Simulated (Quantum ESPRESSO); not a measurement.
# Zone-centre vibrations of InAs

InAs (space group F4̄3m, No. 216), a = 6.016 Å. Zone-centre modes computed with LDA in Quantum ESPRESSO (a plane-wave cutoff of 680 eV and 8 × 8 × 8 k-points), at the computed lattice constants. Each line is drawn with a width of 12 cm⁻¹, chosen for the plot; the lines are those of transverse modes, and the longitudinal ones of polar modes lie higher.

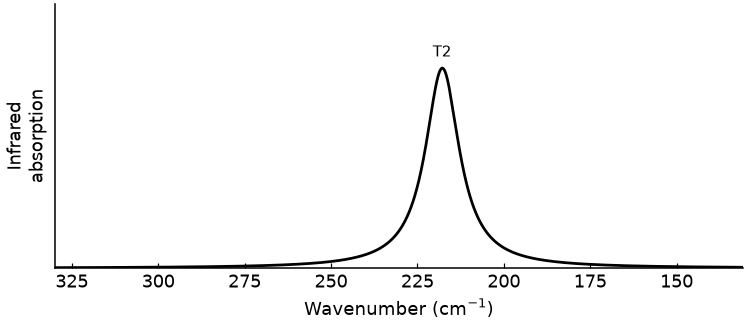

With two atoms in the primitive cell there are 3 optical modes. The two transverse ones lie at 217.8 cm⁻¹; the longitudinal one is lifted by its electric field.

Measured cost of this study's runs, whether or not they are used above (LDA, InAs, 2 atoms, k-mesh 8×8×8, cutoff 50 Ry), on shared hosts:

| program | run | hardware | wall time |
| --- | --- | --- | --- |
| Quantum ESPRESSO's pw.x | SCF | 4 MPI ranks of Intel Xeon 6975P-C (Granite Rapids) | 11 s |
| Quantum ESPRESSO's ph.x | phonons by linear response | 4 MPI ranks of Intel Xeon 6975P-C (Granite Rapids) | 2 min |
| Quantum ESPRESSO's dynmat.x | zone-centre modes, IR and Raman | 1 thread of Intel Xeon 6975P-C (Granite Rapids) | 0.67 s |

Each time is that of one step. Some steps read the files of earlier runs, which need not all be listed here.

[This study's Quantum ESPRESSO runs used version 7.5.]
